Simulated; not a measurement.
## V_B (site 2) (+2) in a 96-atom cell of B (R-3m)

Aim: the structure, spin and electronic states of V_B (site 2) in B (R-3m) with charge +2. The model is a cell of 96 host atoms with 1 B taken out.

Main program and level: unnamed code; plane-wave PAW DFT, PBEsol; relaxation and single points of a defect supercell at fixed charge in a uniform background.

## 1. The starting structure

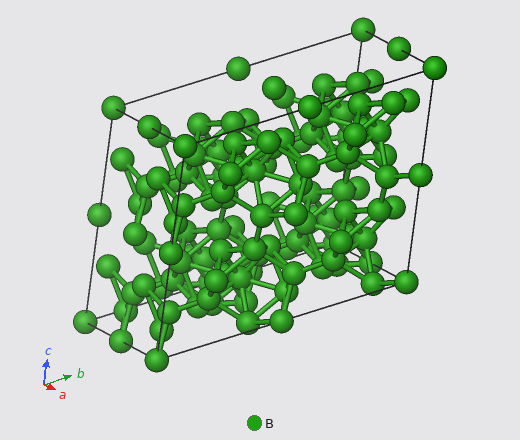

Start, viewed slightly off an axis; boron green. Bonds to atoms that aren't drawn are left out. Some periodic images of atoms are drawn too.

The cell holds 95 atoms: 95 B. Cell: a = 10.057 Å, b = 10.057 Å, c = 10.057 Å, α = 58.0°, β = 58.0°, γ = 58.0°. It derives from B (space group R-3m). Nearest the centre at fractional (0.611, 0.611, 0.315): B58 at 1.77 Å, B35 at 1.77 Å, B74 at 1.79 Å, B29 at 1.79 Å, B52 at 1.79 Å, B80 at 1.99 Å, B79 at 1.99 Å, B36 at 2.67 Å. The cell carries charge +2.

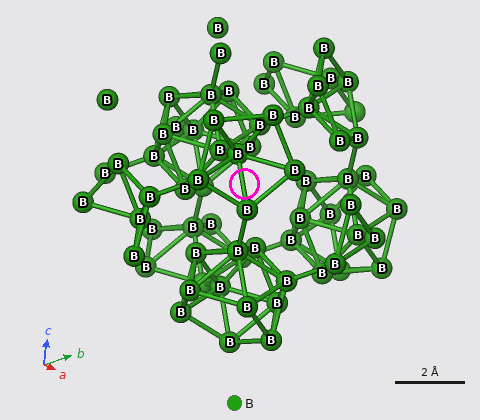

The atoms within 5 Å of the centre. A ring marks the centre wherever it is empty. Bonds to atoms that aren't drawn are left out.

Known beforehand: the electronic dielectric constant, (10.40, 10.40, 7.74), and the static one, (10.58, 10.58, 7.78), from a response run on this crystal (DFPT, PBEsol) at that run's own cell.

The cell's shortest repeat is 9.8 Å.

Spin is on, and the cell's moment is fixed at 1 μB.

## 2. Geometry, PBEsol

Random displacements of about 0.05 Å break the site symmetry at the start, so that the relaxation can reach a distorted minimum if there is one. Forces are taken at one point at (¼, ¼, ¼). The cell holds 2 electrons fewer than the neutral one, with a uniform background that keeps it neutral on the whole. The electron count is odd, so at least one spin is unpaired; this run locks the moment at 1 μB.

The input, qp2_M1.relax/input.yaml:

```yaml
crystal:
  lattice:
    - [2.43814393, 1.40766305, 4.16643309]
    - [-2.43814393, 1.40766305, 4.16643309]
    - [0.0, -2.8153261, 4.16643309]
  atoms:
    - { symbol: B, position: [0.01061714, 0.65382302, 0.01061714] }
    - { symbol: B, position: [0.01061714, 0.01061714, 0.65382302] }
    - { symbol: B, position: [0.65382302, 0.01061714, 0.01061714] }
    - { symbol: B, position: [0.34617698, 0.98938286, 0.98938286] }
    - { symbol: B, position: [0.98938286, 0.34617698, 0.98938286] }
    - { symbol: B, position: [0.98938286, 0.98938286, 0.34617698] }
    - { symbol: B, position: [0.22158835, 0.62980812, 0.22158835] }
    - { symbol: B, position: [0.22158835, 0.22158835, 0.62980812] }
    - { symbol: B, position: [0.62980812, 0.22158835, 0.22158835] }
    - { symbol: B, position: [0.37019188, 0.77841165, 0.77841165] }
    - { symbol: B, position: [0.77841165, 0.37019188, 0.77841165] }
    - { symbol: B, position: [0.77841165, 0.77841165, 0.37019188] }
  supercell: [2, 2, 2]
  defects: [{ vacancy: 79 }]
total_charge: 2
basis:
  ecutwfc: 420
  xc_grid: 2
hamiltonian:
  xc: pbesol
  pseudopotentials: { kind: paw, paw: { folder: soft_1 }, xc_functional: pbe }
kpoints:
  mp_grid: { grid: [1, 1, 1], shift: [0.25, 0.25, 0.25] }
magnetization:
  spin_polarized: true
  initial_magnetization: 1
  spin_locking: { lock_magnetization: hard }
scf:
  occupations: { method: fixed }
  max_iter: 80
output:
  forces: true
  charged_corrections: { epsilon: [10.4, 10.4, 7.74], static_epsilon: [10.58, 10.58, 7.78] }
relax:
  f_tol: 0.02
  max_steps: 80
  random_displacement: { amplitude: 0.05, seed: 3877 }
checkpoint:
  write: "../qp2_M1.relax.run"
  compress: false
  write_wavefunctions: true
  write_every: 100000
```

Launch:

```sh
$ dft run input.yaml --threads 4 --pin off --max-ram 7536MiB --backend cpu --events-out ev --progress --plain --runs-dir out
```

Numbers of over 12 decimals in the logs are rounded to 6 here.

Output:

```text
[... repeated set-up lines and file paths are left out, and long positions are rounded to six places ...]
Engine: dft, x86_64-unknown-linux-gnu
Pseudopotentials: kind: paw
Pseudopotential: B, paw, valence charge 3, recommended cutoff 420 eV (normal), soft_1/B.paw
Functional definition: PBEsol
  exchange = pbesol_x
  correlation = pbesol_c
Crystal: 95 atoms, lattice volume = 686.379 Å³
Basis set: ecut = 420 eV, 13449 PW (Γ), exchange–correlation on 144×144×144 points (8 copies of the dense FFT grid, shifted against one another)
Bands: 237, of which v1, the nominal top of the filled ones, is band 142 counted from 1 (141 counted from 0)
Symmetry: 1 space group operations
k-points: 1
Non-local potential: B, projectors of the file, l = 0: 2, l = 1: 2, l = 2: 1
PAW form: soft (Blöchl's): semilocal exchange-correlation on the pseudo side does not see the compensation charge
PAW frozen core: B, regenerated for the run's functional, and the local potential with it (the file was generated under x = pbe(κ = 0.804, μ = 0.219515), c = pbe(β = 0.066725))
PAW one-centre angular grid: B, 110 points (default); XC on 64 Gauss nodes
Initial density: superposition of atomic densities (chi_scale 0.1, normalization cell)
Starting moments: Σ|m| = 1 μB on 95 of 95 sites
Initial wavefunctions: pseudopotential atomic-orbital guess
Functional: x = pbesol(κ = 0.804, μ = 0.123457), c = pbesol(β = 0.046)
SCF iter   1: F=—  HF=-14549.833213 eV  |F-HF|=—  |Δ(HF+E_count)|=         —  Δρ=4.82e-2 (↑4.74e-2 ↓4.82e-2)  dr2=1.00e2  dr2_m=1.07e-1  M=1.000 μB ∫|m|=1.001 μB  β_m=0.30  ethr=3.10e-3  ⟨swp⟩=4.0  Hψ=1950  notcnv=0  defer=186
preconditioner: auto → Resta (q_TF=auto, 2.354 Å⁻¹)  ε∞=4.5  [insulator: Δε(μ)=0.239 eV  Ē_g=12.824 eV  n_scr=156 (ndim 8)  ℏωp=23.8 eV  f_vac=0.000  ε∞_Penn≈4.5]
spin=Collinear: Resta preconditioning applied to the charge; magnetization (m = ρ↑ − ρ↓) channel mixes plain (no charge-response kernel on spin).
SCF iter   2: F=—  HF=-14531.596410 eV  |F-HF|=—  |Δ(HF+E_count)|=    1.82e1  Δρ=3.33e-2 (↑3.33e-2 ↓3.32e-2)  dr2=4.61e1  dr2_m=3.20e-2  M=1.000 μB ∫|m|=1.029 μB  β_m=0.60  ethr=3.10e-3  ⟨swp⟩=2.0  Hψ=685  notcnv=0  defer=187
SCF iter   3: F=—  HF=-14518.265284 eV  |F-HF|=—  |Δ(HF+E_count)|=    1.33e1  Δρ=1.79e-2 (↑1.35e-2 ↓1.79e-2)  dr2=2.57e1  dr2_m=1.25e-1  M=1.000 μB ∫|m|=1.167 μB  β_m=0.50  ethr=3.10e-3  ⟨swp⟩=3.0  Hψ=851  notcnv=0  defer=187
SCF iter   4: F=—  HF=-14515.184156 eV  |F-HF|=—  |Δ(HF+E_count)|=    3.08e0  Δρ=4.53e-3 (↑4.53e-3 ↓4.12e-3)  dr2=7.90e-1  dr2_m=1.56e-2  M=1.000 μB ∫|m|=1.226 μB  β_m=0.60  ethr=3.10e-3  ⟨swp⟩=2.5  Hψ=493  notcnv=0  defer=187
SCF iter   5: F=—  HF=-14515.053772 eV  |F-HF|=—  |Δ(HF+E_count)|=   1.30e-1  Δρ=2.11e-3 (↑2.11e-3 ↓1.99e-3)  dr2=1.48e-1  dr2_m=3.71e-3  M=1.000 μB ∫|m|=1.174 μB  β_m=0.77  ethr=2.79e-4  ⟨swp⟩=2.5  Hψ=709  notcnv=0  defer=187
SCF iter   6: F=—  HF=-14515.059378 eV  |F-HF|=—  |Δ(HF+E_count)|=   5.61e-3  Δρ=5.13e-4 (↑5.13e-4 ↓5.09e-4)  dr2=1.24e-2  dr2_m=5.03e-5  M=1.000 μB ∫|m|=1.120 μB  β_m=0.83  ethr=5.25e-5  ⟨swp⟩=2.5  Hψ=571  notcnv=0  defer=187
SCF iter   7: F=—  HF=-14515.063321 eV  |F-HF|=—  |Δ(HF+E_count)|=   3.94e-3  Δρ=2.47e-4 (↑2.12e-4 ↓2.47e-4)  dr2=3.91e-3  dr2_m=1.82e-5  M=1.000 μB ∫|m|=1.116 μB  β_m=0.83  ethr=4.37e-6  ⟨swp⟩=2.0  Hψ=531  notcnv=0  defer=187
SCF iter   8: F=—  HF=-14515.064014 eV  |F-HF|=—  |Δ(HF+E_count)|=   6.94e-4  Δρ=9.82e-5 (↑7.71e-5 ↓9.82e-5)  dr2=4.25e-4  dr2_m=1.32e-5  M=1.000 μB ∫|m|=1.115 μB  β_m=0.88  ethr=1.38e-6  ⟨swp⟩=2.0  Hψ=605  notcnv=0  defer=180
SCF iter   9: F=—  HF=-14515.064139 eV  |F-HF|=—  |Δ(HF+E_count)|=   1.25e-4  Δρ=4.21e-5 (↑2.58e-5 ↓4.21e-5)  dr2=8.75e-5  dr2_m=2.38e-6  M=1.000 μB ∫|m|=1.115 μB  β_m=0.84  ethr=1.50e-7  ⟨swp⟩=2.0  Hψ=474  notcnv=0  defer=182
SCF iter  10: F=—  HF=-14515.064144 eV  |F-HF|=—  |Δ(HF+E_count)|=   4.34e-6  Δρ=1.42e-5 (↑1.00e-5 ↓1.42e-5)  dr2=1.17e-5  dr2_m=1.74e-7  M=1.000 μB ∫|m|=1.115 μB  β_m=0.85  ethr=3.09e-8  ⟨swp⟩=2.0  Hψ=474  notcnv=0  defer=183
SCF iter  11: F=-14515.064142 eV  HF=-14515.064143 eV  |F-HF|=1.61e-6  |Δ(HF+E_count)|=   4.33e-7  Δρ=5.73e-6 (↑4.76e-6 ↓5.73e-6)  dr2=2.02e-6  dr2_m=2.47e-8  M=1.000 μB ∫|m|=1.115 μB  ethr=3.53e-9  ⟨swp⟩=3.5  Hψ=1035  notcnv=0
SCF 1 converged in 11 iterations: F = -14515.064142 eV  dr2 = 2.02e-6
  greatest PAW one-centre occupation: 0.556 electrons in one spin orbital (limit 2), on the B atom at site 51 (counted from 0), in its partial waves of l = 0
relax step   1: F+E_penalty+E_count = -14515.06414171 eV  Δ(F+E_penalty+E_count) = +0.000e0 eV  max|allowed force component| = 3.554e0 eV/Å  Δτ_max = 0.0000 Å  (11 SCF iters, dr2 threshold 1.00e-5 eV, accepted)
[... the SCF cycles and remarks between the steps are left out from here to the last step ...]
relax step   2: F+E_penalty+E_count = -14517.45358467 eV  Δ(F+E_penalty+E_count) = -2.389e0 eV  max|allowed force component| = 2.059e0 eV/Å  Δτ_max = 0.0989 Å  (5 SCF iters, dr2 threshold 1.00e-4 eV, accepted)
relax step   3: F+E_penalty+E_count = -14518.01251471 eV  Δ(F+E_penalty+E_count) = -5.589e-1 eV  max|allowed force component| = 1.320e0 eV/Å  Δτ_max = 0.2000 Å  (6 SCF iters, dr2 threshold 1.00e-4 eV, accepted)
relax step   4: F+E_penalty+E_count = -14518.27084413 eV  Δ(F+E_penalty+E_count) = -2.583e-1 eV  max|allowed force component| = 1.681e0 eV/Å  Δτ_max = 0.1733 Å  (6 SCF iters, dr2 threshold 1.00e-4 eV, accepted)
relax step   5: F+E_penalty+E_count = -14518.45391800 eV  Δ(F+E_penalty+E_count) = -1.831e-1 eV  max|allowed force component| = 2.698e-1 eV/Å  Δτ_max = 0.0730 Å  (5 SCF iters, dr2 threshold 1.00e-4 eV, accepted)
relax step   6: F+E_penalty+E_count = -14518.45960693 eV  Δ(F+E_penalty+E_count) = -5.689e-3 eV  max|allowed force component| = 4.389e-2 eV/Å  Δτ_max = 0.0105 Å  (4 SCF iters, dr2 threshold 4.55e-6 eV, accepted)
SCF iter   1: F=—  HF=-14518.460032 eV  |F-HF|=—  |Δ(HF+E_count)|=         —  Δρ=1.07e-4 (↑1.07e-4 ↓1.07e-4)  dr2=5.46e-4  dr2_m=1.30e-7  M=1.000 μB ∫|m|=1.111 μB  β_m=0.30  ethr=2.66e-6  ⟨swp⟩=4.0  Hψ=881  notcnv=0  defer=187
SCF iter   2: F=—  HF=-14518.459944 eV  |F-HF|=—  |Δ(HF+E_count)|=   8.77e-5  Δρ=6.87e-5 (↑6.85e-5 ↓6.87e-5)  dr2=1.52e-4  dr2_m=6.83e-8  M=1.000 μB ∫|m|=1.111 μB  β_m=0.49  ethr=1.93e-7  ⟨swp⟩=1.0  Hψ=490  notcnv=0  defer=175
SCF iter   3: F=—  HF=-14518.459908 eV  |F-HF|=—  |Δ(HF+E_count)|=   3.57e-5  Δρ=1.84e-5 (↑1.84e-5 ↓1.84e-5)  dr2=6.18e-6  dr2_m=9.01e-9  M=1.000 μB ∫|m|=1.111 μB  β_m=0.65  ethr=5.39e-8  ⟨swp⟩=2.0  Hψ=458  notcnv=0  defer=175
SCF iter   4: F=—  HF=-14518.460088 eV  |F-HF|=—  |Δ(HF+E_count)|=   1.80e-4  Δρ=2.37e-6 (↑2.36e-6 ↓2.37e-6)  dr2=1.35e-7  dr2_m=4.54e-10  M=1.000 μB ∫|m|=1.111 μB  β_m=0.71  ethr=2.18e-9  ⟨swp⟩=2.0  Hψ=557  notcnv=0  defer=175
SCF iter   5: F=-14518.460088 eV  HF=-14518.460088 eV  |F-HF|=6.33e-9  |Δ(HF+E_count)|=   1.48e-8  Δρ=6.10e-7 (↑6.10e-7 ↓6.03e-7)  dr2=1.47e-8  dr2_m=4.96e-11  M=1.000 μB ∫|m|=1.111 μB  ethr=3.53e-11  ⟨swp⟩=3.0  Hψ=1048  notcnv=0
SCF 7 converged in 5 iterations: F = -14518.460088 eV  dr2 = 1.47e-8
relax step   7: F+E_penalty+E_count = -14518.46008821 eV  Δ(F+E_penalty+E_count) = -4.813e-4 eV  max|allowed force component| = 1.343e-2 eV/Å  Δτ_max = 0.0025 Å  (5 SCF iters, accepted)
NSCF: frozen V_eff on 1 k-points
the band table was solved once a step of the walk had ended and its energy, with any forces and stress, was formed, with the checks that follow a solve (2520 applications of the Hamiltonian). They found nothing against the state; [...]
SCF converged after 5 iterations
Magnetization: 1.0000 μB (142.0000 up, 141.0000 down)
Absolute magnetization: 1.1131 μB (∫|ρ↑−ρ↓|, with the PAW one-centre terms)
Spin contamination: 0.0007 ħ² per cell (⟨S²⟩ above its minimum at these occupations)
Per-site moments (μB) at R_I (Å): [(4.719061533370976e-5, 0.685692), (-0.000200501, 0.685745), (4.6697846086374224e-5, 0.685696), [... 92 left out ...]
Free energy (F): -14518.460088 eV
Harris-Foulkes:  -14518.460088 eV  (|F-HF|=6.33e-9)
Internal energy: -14518.460088 eV  (E = F + TS)
E sigma→0 (E₀):  -14518.460088 eV
Fermi energy:    8.871462 (↑ 8.871462, ↓ 8.301038) eV
--- Per-component energies (eV) ---
  E_band       = 712.473496
  E_kinetic    = 4705.973261
  E_local      = -2547.817328  (includes V_loc(G=0)·N_el)
  E_nonlocal   = 750.382486
  E_hartree    = 849.886843
  E_xc         = -3091.987691
  E_vxc        = -3649.799142  (∫ρ·V_xc dr)
  E_paw        = -7127.061439  (= ΣΔE_a)
  E_vpaw       = -246.040100  (= ΣTr[D̂ρ^β])
  E_aug_tail   = 0.000627  (compensation charges beyond the density's cutoff)
  E_ewald      = -8059.234383
  E_core_change = 1.397536  (= ΣΔE_core)
  E_smearing   = -0.000000  (= −TS)
  E_closure    = 0.000000  (closes the sum)
  E_deformation_potential = 37.609887  (in the stress; not in F)
  Σ components = -14518.460088   (vs F -14518.460088, Δ=0.00e0)
--- Forces (eV/Å), atoms counted from 1 ---
  atom   1  B     -0.00219191    -0.00576777     0.00093000
  atom   2  B     -0.00091625    -0.00044461     0.00189623
  [... 26 atoms left out ...]
  atom  29  B      0.00305331     0.00072508    -0.00374679
  [... 5 atoms left out ...]
  atom  35  B     -0.00469998     0.00052868     0.00332325
  atom  36  B     -0.00299230     0.00151883    -0.00089320
  [... 15 atoms left out ...]
  atom  52  B     -0.00126832     0.00272441    -0.00396282
  [... 5 atoms left out ...]
  atom  58  B      0.00230577     0.00056585     0.00122471
  [... 1 atom left out ...]
  atom  60  B      0.00411034     0.00652204    -0.00255285
  atom  61  B     -0.00143376    -0.00010273     0.00128561
  [... 12 atoms left out ...]
  atom  74  B      0.00221418    -0.00478303    -0.00155927
  [... 4 atoms left out ...]
  atom  79  B      0.01215315    -0.00196406     0.00132176
  atom  80  B     -0.01343268    -0.00305778     0.00060403
  [... 15 atoms left out ...]
  max |Σ_I F_I| component: 8.07e-6 eV/Å
--- Charged-cell corrections in eV (Makov–Payne, q = +2.000 e, ε = [10.580, 10.580, 7.780]) ---
  F (periodic)     = -14518.460088  (uncorrected; the corrections below are reported, never added to it)
  E_corr1          = +0.980659  (monopole, q²α_M/2ε̄L, of the cell on which ε is isotropic)
  F Makov-Payne    = -14517.479430  (F + E_corr1; no measured alignment; for a localised charge, not one spread in a band: unchecked)
  no potential alignment in this run, which stands beside a crystal: run the host's input off dft write-host-input, and read the two finished runs by dft place-levels (neither reads a slab, a wire or a sheet, whose cell leaves a vacuum)
--- Band table (eV) ---
  k-point 0 ↑: bands = ["-7.1048", "-6.6479", "-6.2676", "-6.2394", [... 229 left out ...] "18.5244", "18.5863", "18.6861", "18.7109"]
  k-point 0 ↓: bands = ["-7.0717", "-6.6348", "-6.2336", "-6.2015", [... 229 left out ...] "18.5467", "18.6109", "18.7109", "18.7345"]
--- Relaxed structure (7 steps of the walk, 7 accepted, 0 SCFs on fresh bases) ---
  F+E_penalty+E_count = -14518.46008821 eV   max|allowed force component| = 1.343e-2 eV/Å
  atoms:
    - { symbol: B, position: [0.001057, 0.329018, 0.007626] }
    - { symbol: B, position: [0.005401, 0.005767, 0.325251] }
    [... 26 atoms left out ...]
    - { symbol: B, position: [0.484954, 0.671793, 0.503200] }
    [... 5 atoms left out ...]
    - { symbol: B, position: [0.378994, 0.691401, 0.396435] }
    - { symbol: B, position: [0.398290, 0.875887, 0.191918] }
    [... 15 atoms left out ...]
    - { symbol: B, position: [0.671393, 0.485326, 0.503232] }
    [... 5 atoms left out ...]
    - { symbol: B, position: [0.691015, 0.379364, 0.396465] }
    [... 1 atom left out ...]
    - { symbol: B, position: [0.875487, 0.398672, 0.191972] }
    - { symbol: B, position: [0.504329, 0.325720, 0.507655] }
    [... 12 atoms left out ...]
    - { symbol: B, position: [0.503554, 0.504006, 0.334204] }
    [... 4 atoms left out ...]
    - { symbol: B, position: [0.626854, 0.805288, 0.109157] }
    - { symbol: B, position: [0.804895, 0.627233, 0.109180] }
    [... 15 atoms left out ...]
```

Elapsed: 34 s, on 4 threads of AMD EPYC 9B45 (Zen 5), shared host; peak memory 2 GiB; 2.1 min of CPU time.

Step by step:

| step | energy less that of the first step (eV) | largest force component (eV/Å) |
| --- | --- | --- |
| 1 | 0.0000 | 3.5544 |
| 2 | -2.3894 | 2.0593 |
| 3 | -2.9484 | 1.3199 |
| 4 | -3.2067 | 1.6810 |
| 5 | -3.3898 | 0.2698 |
| 6 | -3.3955 | 0.0439 |
| 7 | -3.3959 | 0.0134 |

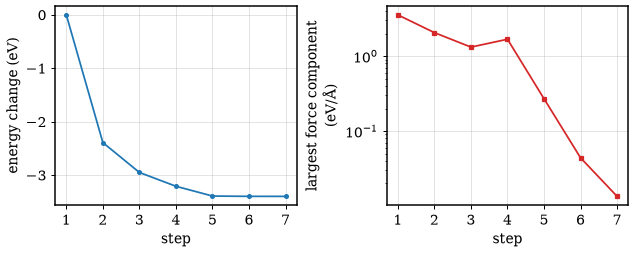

Energy and largest force along the relaxation.

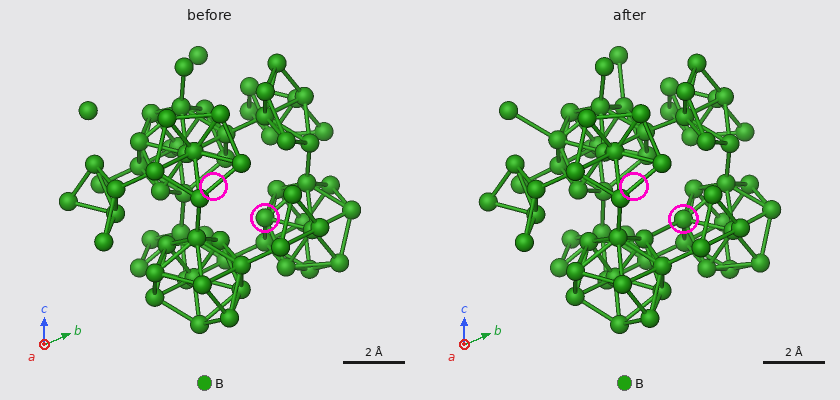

Before and after: the atoms that start within 5 Å of the centre. B79, which moves most, is ringed if it is among them. A ring with no atom in it marks the empty centre. Bonds to atoms that aren't drawn are left out.

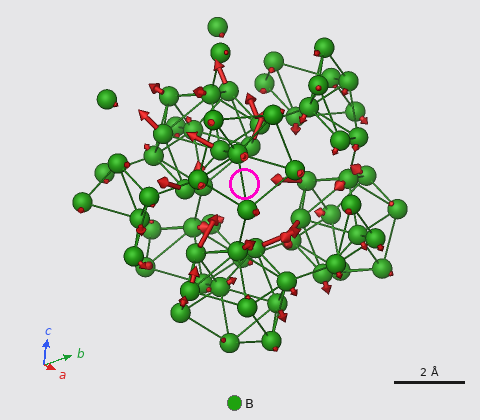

Displacements in the relaxation from the typed sites near the centre, exaggerated, the mean shift taken out; the longest in the cell stands for 0.14 Å. A ring marks the centre wherever it is empty. Bonds to atoms that aren't drawn are left out.

The atoms that moved most (Å, from the sites as typed, ahead of the random displacement, the mean shift of all atoms taken out):

| atom | dx | dy | dz | length |
| --- | --- | --- | --- | --- |
| B79 | 0.127 | 0.025 | 0.041 | 0.136 |
| B80 | -0.127 | 0.025 | 0.041 | 0.136 |
| B60 | -0.111 | -0.053 | 0.023 | 0.125 |
| B36 | 0.111 | -0.052 | 0.022 | 0.125 |
| B58 | 0.079 | -0.054 | 0.028 | 0.100 |
| B35 | -0.079 | -0.054 | 0.028 | 0.099 |
| B52 | 0.039 | -0.081 | -0.020 | 0.093 |
| B29 | -0.039 | -0.081 | -0.020 | 0.092 |

The largest force component ends at 0.0134 eV/Å, within the tolerance of 0.02 eV/Å. The energy fell by 3.40 eV, counted from the randomly displaced start.

Neighbours of the ideal centre at the end:

| atom | distance (Å) |
| --- | --- |
| B74 | 1.772 |
| B52 | 1.851 |
| B58 | 1.852 |
| B29 | 1.853 |
| B35 | 1.855 |
| B80 | 1.954 |
| B79 | 1.956 |
| B60 | 2.541 |
| B36 | 2.544 |

Among the atoms that came to bonding distance: B79–B80 1.74 Å (from 1.99).

## 3. Single point on the relaxed structure

Defect states can disperse in a cell of this size, so the energy is taken again at a 2×2×2 shifted mesh, on the relaxed structure. This run also reports how far each state near the gap is spread, and the spin density at the nuclei.

The sampling is now a 2×2×2 shifted mesh.

The input, qp2_M1.point/input.yaml:

```yaml
crystal:
  checkpoint: "../qp2_M1.relax.run"
  host: checkpoint
total_charge: 2
basis:
  ecutwfc: 420
  xc_grid: 2
hamiltonian:
  xc: pbesol
  pseudopotentials: { kind: paw, paw: { folder: soft_1 }, xc_functional: pbe }
kpoints:
  mp_grid: { grid: [2, 2, 2], shift: [0.5, 0.5, 0.5] }
magnetization:
  spin_polarized: true
  initial_magnetization: 1
  spin_locking: { lock_magnetization: hard }
scf:
  occupations: { method: fermi_dirac, width: 0.01 }
  max_iter: 80
output:
  forces: true
  eigenvalues: true
  charged_corrections:
    epsilon: [10.4, 10.4, 7.74]
    static_epsilon: [10.58, 10.58, 7.78]
    defect_position: [0.610794, 0.610794, 0.314904]
  eigenstates: { localisation: true }
  populations: true
  efg: {}
checkpoint:
  read: "../qp2_M1.relax.run"
  write: "../qp2_M1.point.run"
  compress: false
  write_wavefunctions: false
  write_every: 100000
```

Output:

```text
Error: inconsistent input (output.charged_corrections.static_epsilon): in a host of one element the moves of its sublattices along the charge's field cancel in the sum by which one of two constants is taken: a run that moves no atom types one constant, with [...]
```

The job ended after 0.09 s (4 threads; peak memory 0.095 GiB).

The input was rejected at the start.

The program's message: “Error: inconsistent input (output.charged_corrections.static_epsilon): in a host of one element the moves of its sublattices along the charge's field cancel in the sum by which one of two constants is …”

## 4. Results

```json
{"charge": "+2", "total moment": "1.00 μB, locked in the input", "energy gained in the first finished relaxation of this state as set up": "3.40 eV, from the randomly displaced start", "largest displacement from the ideal sites": "0.14 Å", "atoms nearest to the centre": "B 1.77, B 1.85, B 1.85, B 1.85, B 1.85, B 1.95, B 1.96 Å"}
```

What this shows: At charge +2 the cell relaxes by 3.40 eV from its start (a figure that depends in part on that start) in its first finished relaxation; after the last one (PBEsol) atoms stand up to 0.14 Å from the ideal sites. The energy fell by 3.396 eV from the randomly displaced start; against the sites as typed, B79 ends farthest off, by 0.14 Å, once the mean shift is taken out. The character of the states at the filling edge was not obtained, because no run with that analysis finished for this charge. What this leaves open: one k-point off the zone centre stands for the whole zone; PBEsol makes the gap too small and tends to spread out bound carriers.

[Logs are printed without paths, hosts, clocks, repeated set-up lines and the standing remarks that a program may print on its own settings, such as how far it seeks lower states.]

[Hosts, paths, dates, database ids (printed as entryN), source tags and the programs' standing remarks are cut or masked in the printed files.]

[A defect's name tells the site on which it was built; relaxed atoms can leave that site.]

[For some hosts the program warned that the k-mesh of the response run may be too coarse for force constants and the static dielectric constant; such warnings are not shown here.]
